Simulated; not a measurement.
# Magnetic couplings in CuSO₄

CuSO₄ (space group Pnma, No. 62), a = 8.409 Å, b = 6.709 Å and c = 4.833 Å. The couplings belong to the antiferromagnetic state, calculated with the PBEsol+U functional (a plane-wave cutoff of 420 eV and 4 × 4 × 6 k-points), with U = 6 eV on Cu d; the moments are 0.70 μB on Cu, counted near the atoms alone. They come from small turns of the moments, whose directions were held while everything else could respond. J is defined by E = −Σ J(ij) e(i)·e(j), with unit vectors along the moments and each pair counted twice, so positive values favour parallel moments.

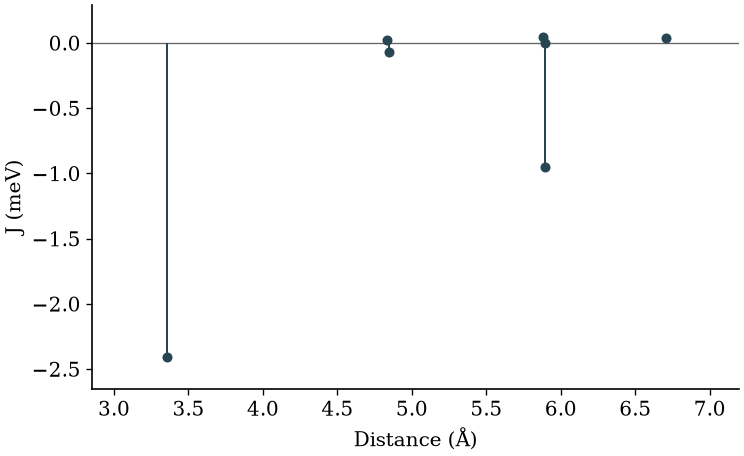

The couplings that matter (means where pairs at one distance differ), and how the neighbours point in this state:

| distance (Å) | parallel neighbours | antiparallel neighbours | J (meV) |
| --- | --- | --- | --- |
| 3.35 | 0 | 2 | −2.41 |
| 4.85 | 4 | 0 | −0.07 |
| 5.88 | 0 | 4 | 0.05 |
| 5.90 | 0 | 8 | −0.47 |
| 6.71 | 2 | 0 | 0.04 |

**Which pairs couple most strongly, and how do they want to align?** The strongest coupling, −2.41 meV, joins Cu–Cu pairs 3.35 Å apart (2 neighbours) and favours antiparallel moments.

**Add up the couplings of one atom, with a plus sign for parallel and a minus sign for antiparallel neighbours. Which ordering temperature does mean-field theory give?** The sum is 8.18 meV. Mean-field theory for classical spins gives T = 2 × 8.18 meV / (3 k_B) = 63 K. Couplings too weak for the table change this by less than one percent, and fluctuations bring the real transition of such a model lower.

As a check, the couplings were set against total energies of other collinear orders: the costliest of the four lies 18.0 meV a magnetic atom above this state in self-consistent runs, and 16.8 meV by the couplings. Whether the real crystal orders in this way isn't compared here.

Measured cost of the runs behind these results (PBEsol+U, spin-polarised, CuSO4, 24 atoms, k-mesh 4×4×6, cutoff 420 eV), all on 1 × NVIDIA GB200 (shared by up to 2 runs) with 32 threads of Arm Neoverse V2, shared host:

| run | runs | wall time |
| --- | --- | --- |
| SCF | 4 | 3.9 to 12 s each |
| SCF, exchange couplings and bands, from a saved state | 1 | 41 s |

Each time is that of one step. Some steps read the files of earlier runs, which need not all be listed here.
